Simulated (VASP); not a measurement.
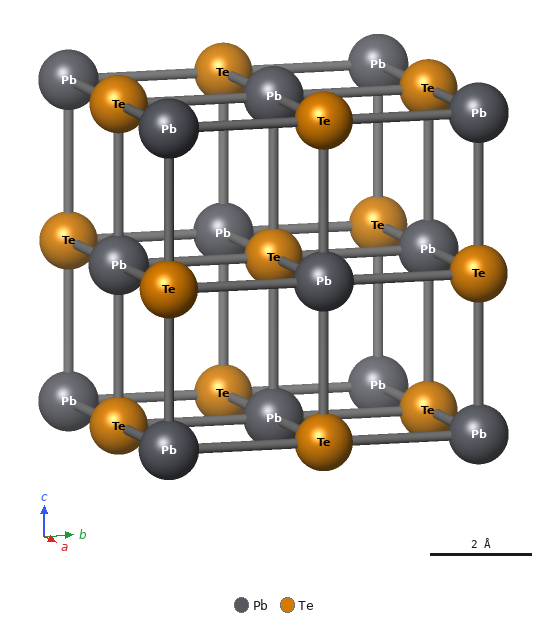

The structure (ball-and-stick view of the cell 4 times as large as that of the calculation, set on its symmetry axes, seen slightly off an axis).

## Run report: PbTe, NMR shielding calculation (part 1 of 2)

PbTe (2 atoms in the cell), computed with Kohn-Sham DFT of a periodic cell, PBEsol with D3, VASP PAW PBE potentials, recommended, no spin polarisation (VASP 6.6.1).

The structure derives from an entry of the Crystallography Open Database.

## INCAR
```
PREC = Normal
ENCUT = 450
EDIFF = 1E-8
ISMEAR = -5
SIGMA = 0.05
LREAL = F
LASPH = T
NELM = 80
ALGO = Normal
ISIF = 2
LWAVE = F
LCHARG = F
GGA = PS
IVDW = 11
LCHIMAG = T
DQ = 0.001
ICHIBARE = 1
LNMR_SYM_RED = T
```

## KPOINTS
```
Automatic mesh
0
Gamma
  7 7 7
```

## POSCAR
```
TePb
1.0
    0.0000000000      3.2310000000      3.2310000000
    3.2310000000      0.0000000000      3.2310000000
    3.2310000000      3.2310000000      0.0000000000
Pb Te
1 1
Direct
    0.0000000000      0.0000000000      0.0000000000
    0.5000000000      0.5000000000      0.5000000000
```

Launched with:
```bash
cat potpaw_PBE.64/Pb_d/POTCAR potpaw_PBE.64/Te/POTCAR > POTCAR
mpirun -np 1 vasp_std > vasp.out
```

## OSZICAR
```
N       E                     dE             d eps       ncg     rms          rms(c)
DAV:   1     0.145734200947E+03    0.14573E+03   -0.86606E+03   560   0.125E+03
DAV:   2     0.235719623190E+01   -0.14338E+03   -0.14120E+03   578   0.321E+02
DAV:   3    -0.812979729200E+01   -0.10487E+02   -0.10464E+02   782   0.936E+01
DAV:   4    -0.837185661763E+01   -0.24206E+00   -0.24199E+00   674   0.181E+01
DAV:   5    -0.838007891237E+01   -0.82223E-02   -0.82222E-02   770   0.273E+00    0.336E+00
DAV:   6    -0.826548093133E+01    0.11460E+00   -0.26968E-01   764   0.453E+00    0.211E+00
DAV:   7    -0.825984465612E+01    0.56363E-02   -0.76279E-02   702   0.170E+00    0.880E-01
DAV:   8    -0.826012171794E+01   -0.27706E-03   -0.83168E-03   680   0.107E+00    0.133E-01
DAV:   9    -0.826008092490E+01    0.40793E-04   -0.97782E-04   786   0.343E-01    0.392E-02
DAV:  10    -0.826008461137E+01   -0.36865E-05   -0.84955E-05   632   0.876E-02    0.236E-02
[... 303 further cycles ...]
RMM:   4    -0.824214170461E+02   -0.94896E-01   -0.27280E-01  1052   0.140E+00
RMM:   5    -0.824321119238E+02   -0.10695E-01   -0.34193E-02  1078   0.434E-01
RMM:   6    -0.824331928389E+02   -0.10809E-02   -0.37395E-03  1068   0.118E-01
RMM:   7    -0.824333566185E+02   -0.16378E-03   -0.71045E-04  1096   0.375E-02
RMM:   8    -0.824333786577E+02   -0.22039E-04   -0.96707E-05  1074   0.114E-02
RMM:   9    -0.824333825741E+02   -0.39164E-05   -0.18341E-05  1027   0.393E-03
RMM:  10    -0.824333832489E+02   -0.67484E-06   -0.31574E-06   888   0.139E-03
RMM:  11    -0.824333833853E+02   -0.13639E-06   -0.59378E-07   675   0.547E-04
RMM:  12    -0.824333834100E+02   -0.24716E-07   -0.11942E-07   502   0.285E-04
RMM:  13    -0.824333834152E+02   -0.51855E-08   -0.14560E-08   459   0.216E-04
       N       E                     dE             d eps       ncg     rms
RLQ:   1    -0.586295309683E+01   -0.58630E+01   -0.49527E+02   616   0.343E+02
RLQ:   2    -0.598038983295E+01   -0.11744E+00   -0.19653E-01   946   0.256E+00
RLQ:   3    -0.598439512460E+01   -0.40053E-02   -0.18577E-02   916   0.415E-01
RLQ:   4    -0.598486731995E+01   -0.47220E-03   -0.85725E-04   951   0.104E-01
RLQ:   5    -0.598488942475E+01   -0.22105E-04   -0.63189E-05   935   0.269E-02
RLQ:   6    -0.598489112692E+01   -0.17022E-05   -0.33033E-06   933   0.766E-03
RLQ:   7    -0.598489124899E+01   -0.12208E-06   -0.51091E-07   829   0.233E-03
RLQ:   8    -0.598489126563E+01   -0.16635E-07   -0.44779E-08   673   0.770E-04
RLQ:   9    -0.598489126741E+01   -0.17765E-08   -0.78395E-09   433   0.299E-04
```

## Parts of OUTCAR
```
PREC = Normal
   ENCUT = 450
   EDIFF = 1E-8
   ISMEAR = -5
   LREAL = F
   LASPH = T
   NELM = 80
   ISIF = 2
   GGA = PS
   IVDW = 11
 IVDW          = 11
 VDW_S6        =  1.00000000  s6, scaling of the dipole-dipole dispersion
 VDW_S8        =  0.61199999  s8, scaling of the dipole-quadrupole dispersion
 VDW_RADIUS    = 50.20216178  two-body interaction cutoff (in Angstroms)
 VDW_CNRADIUS  = 21.16708996  CN, coordination number cutoff (in Angstroms)

 ion  position               nearest neighbor table
   1  0.000  0.000  0.000-   2 3.23   2 3.23   2 3.23   2 3.23   2 3.23   2 3.23
   2  0.500  0.500  0.500-   1 3.23   1 3.23   1 3.23   1 3.23   1 3.23   1 3.23

  LATTYP: Found a face centered cubic cell.
 ALAT       =     6.4620000000

  Lattice vectors:

 A1 = (   0.0000000000,   3.2310000000,   3.2310000000)
 A2 = (   3.2310000000,   0.0000000000,   3.2310000000)
 A3 = (   3.2310000000,   3.2310000000,   0.0000000000)

Analysis of symmetry for initial positions (statically):
=====================================================================
 Subroutine PRICEL returns:
 Original cell was already a primitive cell.

 Routine SETGRP: Setting up the symmetry group for a
 face centered cubic supercell.

 Subroutine GETGRP returns: Found 48 space group operations
 (whereof 48 operations were pure point group operations)
 out of a pool of 48 trial point group operations.

The static configuration has the point symmetry O_h .

Analysis of symmetry for dynamics (positions and initial velocities):
=====================================================================
 Subroutine PRICEL returns:
 Original cell was already a primitive cell.

 Routine SETGRP: Setting up the symmetry group for a
 face centered cubic supercell.

 Subroutine GETGRP returns: Found 48 space group operations
 (whereof 48 operations were pure point group operations)
 out of a pool of 48 trial point group operations.

The dynamic configuration has the point symmetry O_h .

 Subroutine INISYM returns: Found 48 space group operations
 (whereof 48 operations are pure point group operations),
 and found     1 'primitive' translations

----------------------------------------------------------------------------------------

                                     Primitive cell

  volume of cell :      67.4592

  direct lattice vectors                    reciprocal lattice vectors
     0.000000000  3.231000000  3.231000000    -0.154750851  0.154750851  0.154750851
     3.231000000  0.000000000  3.231000000     0.154750851 -0.154750851  0.154750851
     3.231000000  3.231000000  0.000000000     0.154750851  0.154750851 -0.154750851

  length of vectors
     4.569324020  4.569324020  4.569324020     0.268036337  0.268036337  0.268036337

  position of ions in fractional coordinates (direct lattice)
     0.000000000  0.000000000  0.000000000
     0.500000000  0.500000000  0.500000000

  ion indices of the primitive-cell ions
   primitive index   ion index
                 1           1
                 2           2

----------------------------------------------------------------------------------------

 KPOINTS: Automatic mesh

Automatic generation of k-mesh.
 Grid dimensions read from file:
 generate k-points for:    7    7    7

 Generating k-lattice:

  Cartesian coordinates                     Fractional coordinates (reciprocal lattice)
    -0.022107264  0.022107264  0.022107264     0.142857143  0.000000000  0.000000000
     0.022107264 -0.022107264  0.022107264     0.000000000  0.142857143  0.000000000
     0.022107264  0.022107264 -0.022107264     0.000000000  0.000000000  0.142857143

  Length of vectors
     0.038290905  0.038290905  0.038290905

  Shift w.r.t. Gamma in fractional coordinates (k-lattice)
     0.000000000  0.000000000  0.000000000

 TETIRR: Found     58 inequivalent tetrahedra from     2058

 Subroutine IBZKPT returns following result:
 ===========================================

 Found     20 irreducible k-points:

 Following reciprocal coordinates:
            Coordinates               Weight
  0.000000  0.000000  0.000000      1.000000
  0.142857  0.000000  0.000000      8.000000
  0.285714  0.000000  0.000000      8.000000
  0.428571  0.000000  0.000000      8.000000
  0.142857  0.142857  0.000000      6.000000
  0.285714  0.142857  0.000000     24.000000
  0.428571  0.142857  0.000000     24.000000
 -0.428571  0.142857  0.000000     24.000000
 -0.285714  0.142857  0.000000     24.000000
 -0.142857  0.142857  0.000000     12.000000
  0.285714  0.285714  0.000000      6.000000
  0.428571  0.285714  0.000000     24.000000
 -0.428571  0.285714  0.000000     24.000000
 -0.285714  0.285714  0.000000     12.000000
  0.428571  0.428571  0.000000      6.000000
 -0.428571  0.428571  0.000000     12.000000
  0.428571  0.285714  0.142857     24.000000
 -0.428571  0.285714  0.142857     48.000000
 -0.428571  0.428571  0.142857     24.000000
 -0.285714  0.428571  0.142857     24.000000
   k-points           NKPTS =     20   k-points in BZ     NKDIM =     20   number of bands    NBANDS=     14
   number of dos      NEDOS =    301   number of ions     NIONS =      2
   total plane-waves  NPLWV =  13824
   dimension x,y,z NGX =    24 NGY =   24 NGZ =   24
   dimension x,y,z NGXF=    48 NGYF=   48 NGZF=   48
   ions per type =               1   1
   NGX,Y,Z   is equivalent  to a cutoff of   8.73,  8.73,  8.73 a.u.
   NGXF,Y,Z  is equivalent  to a cutoff of  17.46, 17.46, 17.46 a.u.
 SYSTEM =  unknown system
   PREC   = normal    normal or accurate (medium, high low for compatibility)
   ISTART =      0    job   : 0-new  1-cont  2-samecut
   ICHARG =      2    charge: 1-file 2-atom 10-const
   ISPIN  =      1    spin polarized calculation?
   LNONCOLLINEAR =      F non collinear calculations
   LSORBIT =      F    spin-orbit coupling
   LASPH  =      T    aspherical Exc in radial PAW
   ENCUT  =  450.0 eV  33.07 Ry    5.75 a.u.   7.90  7.90  7.90*2*pi/ulx,y,z
   NELM   =     80;   NELMIN=  2; NELMDL= -5     # of ELM steps
   EDIFF  = 0.1E-07   stopping-criterion for ELM
   LREAL  =      F    real-space projection
   EDIFFG = 0.1E-06   stopping-criterion for IOM
   NSW    =      0    number of steps for IOM
   IBRION =     -1    ionic relax: 0-MD 1-quasi-New 2-CG
   NFREE  =      0    steps in history (QN), initial steepest desc. (CG)
   ISIF   =      2    stress and relaxation
   ISYM   =      2    0-nonsym 1-usesym 2-fastsym
   POTIM  = 0.5000    time-step for ionic-motion
   TEBEG  =    0.0;   TEEND  =   0.0 temperature during run
   PSTRESS=    0.0 pullay stress
   NELECT =      20.0000    total number of electrons
   NUPDOWN=      -1.0000    fix difference up-down
   EMIN   =  10.00;   EMAX   =-10.00  energy-range for DOS
   EFERMI =   0.00;   METHOD = LEGACY
   ISMEAR =    -5;   SIGMA  =   0.05  broadening in eV -4-tet -1-fermi 0-gaus
   EFERMI_NEDOS =   21; number of points for ismear=-14 and -15
   IALGO  =     38    algorithm
   IMIX   =      4    mixing-type and parameters
     AMIX     =   0.40;   BMIX     =  1.00
     AMIX_MAG =   1.60;   BMIX_MAG =  1.00
  volume/ion in A,a.u.               =      33.73       227.62
  Fermi-wavevector in a.u.,A,eV,Ry     =   1.091619  2.062861 16.213147  1.191633
  Thomas-Fermi vector in A             =   2.227868
   LORBIT       =      0    0 simple, 1 ext, 2 COOP (PROOUT), +10 PAW based schemes
   GGA     = PS    functional components
   LHFCALC =     F    Hartree Fock is set to
   AEXX    =    0.0000 exact exchange contribution
   IVDW    =    11    specifies the selected vdW correction
   LEPSILON=     F    determine dielectric tensor
   LRPA    =     F    only Hartree local field effects (RPA)
 non-spin polarized calculation
 Fermi weights with tetrahedron method with Bloechl corrections
  energy-cutoff  :      450.00
  volume of cell :       67.46
 maximum number of plane-waves:      1472
   NGX = 15   NGY = 15   NGZ = 15

 number of electron      19.9999989 magnetization
```
